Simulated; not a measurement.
# EuAgP: which moments are parallel?

EuAgP in the hexagonal space group P6₃/mmc. Collinear spins, PBE+U. Red arrows stand for moments up, blue ones for moments down; the arrows' direction in space is only a way to draw them. Other atoms are drawn small. Thin lines mark a cell that repeats in the calculation.

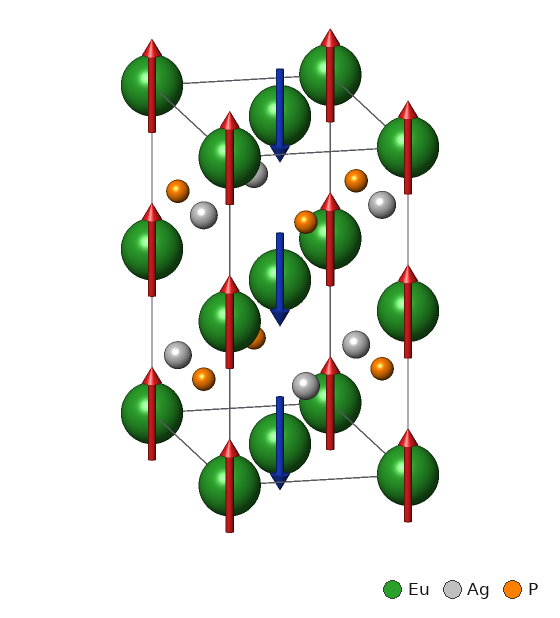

The Eu atoms carry 6.91 μB each, as the program attributes them to the atoms. Counted once each, as many moments point up as down, so the order is antiferromagnetic; the picture shows some atoms more than once. Seen from any one Eu atom, both Eu at 4.03 Å are parallel; of the 6 Eu at 4.39 Å, 2 are parallel and 4 antiparallel; of the 12 Eu at 5.96 Å, 4 are parallel and 8 antiparallel. One run doesn't tell whether another order has a lower energy.

Measured cost: 4.1 min on 4 threads of Arm Neoverse V2, shared host (SCF, PBE+U, spin-polarised, EuAgP, 12 atoms, k-mesh 12×6×6, cutoff 420 eV).
